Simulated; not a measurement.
# MgBr₂: electron bands

A single layer of MgBr₂ with a hexagonal cell, 3.0 Å from its lowest to its highest nuclei; a = 3.884 Å in the plane. These bands were computed with PBE (a plane-wave cutoff of 420 eV and 8 × 8 × 1 k-points). Zero is the top of the valence band.

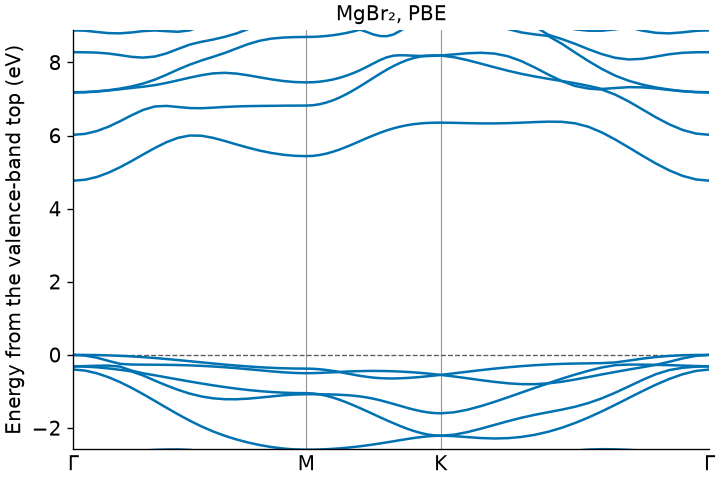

Both band edges lie at Γ on this path. The smallest gap on the path, 4.77 eV, is a vertical one to within 0.01 eV. Gaps from PBE tend to fall short of measured ones, often by a third or more. Spin–orbit coupling isn't included.

| point | highest filled (eV) | lowest empty (eV) | difference (eV) |
| --- | --- | --- | --- |
| Γ | 0.00 | 4.77 | 4.77 |
| M | −0.38 | 5.44 | 5.81 |
| K | −0.55 | 6.35 | 6.90 |

Cost of the run (SCF and bands, PBE, MgBr2, 3 atoms, k-mesh 8×8×1, cutoff 420 eV): 2.6 s of wall time on 4 threads of Intel Xeon Platinum 8259CL at 2.50GHz (Skylake/Cascade Lake), shared host.
